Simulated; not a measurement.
This input was run:

```
crystal:
  lattice:
    - [-1.7728551521, 1.7728551521, 4.3562978591]
    - [1.7728551521, -1.7728551521, 4.3562978591]
    - [1.7728551521, 1.7728551521, -4.3562978591]
  atoms:
    - { symbol: Hf, position: [0.0, 0.0, 0.0] }
    - { symbol: Au, position: [0.66735012, 0.66735012, 0.0] }
    - { symbol: Au, position: [0.33264988, 0.33264988, 0.0] }
kpoints:
  mp_grid: { grid: [14, 14, 14] }
  band_path:
    path:
      - [0.0, 0.0, 0.0]
      - [0.0, 0.0, 0.5]
      - [0.25, 0.25, 0.25]
      - [0.0, 0.5, 0.0]
      - [0.0, 0.0, 0.0]
      - [0.5, 0.5, -0.5]
      - [0.2914048659, 0.7085951341, -0.2914048659]
      - [-0.2914048659, 0.2914048659, 0.2914048659]
      - [0.0, 0.0, 0.0]
    npoints: 8
scf:
  occupations: { method: fermi_dirac, width: 0.05 }
hamiltonian:
  xc: r2scan
  pseudopotentials: { kind: all_electron, datasets: crystal }
output:
  forces: true
  stress: true
  eigenvalues: true
  efg: { contact_densities: true }
```

Predict the main features of the band structure. The path is Γ–X–P–N–Γ–M–S–S0–Γ.

A metal: bands cross the Fermi level along this path. The last band that the electron count would fill rises to 0.10 eV above the Fermi level at Γ, leaving holes there, and the next band dips to 0.42 eV below it at N, holding electrons: an overlap of 0.52 eV. At P the nearest levels lie 0.21 eV below and 2.61 eV above the Fermi level.

Spin-orbit coupling is left out, which matters for Au and Hf.

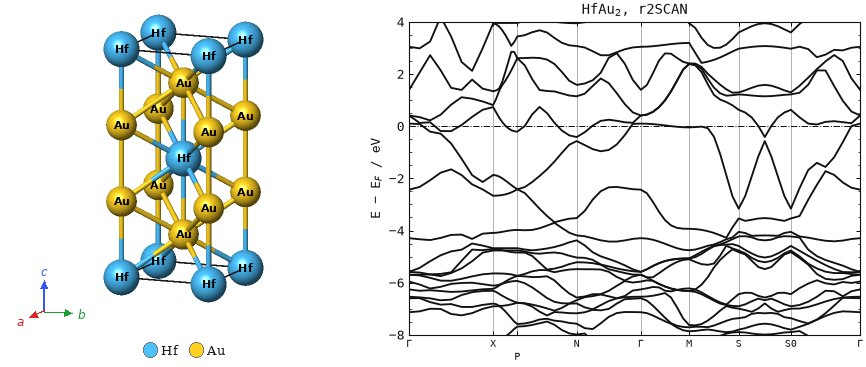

Band structure, beside the structure. Energies are counted from the Fermi level. The path runs straight from each named point to the next.

Figure made from data computed with an electronic-structure code.

Run time: the run behind this (3 atoms in its input) took 5.3 min on one thread (processor not recorded). The program was a development build.
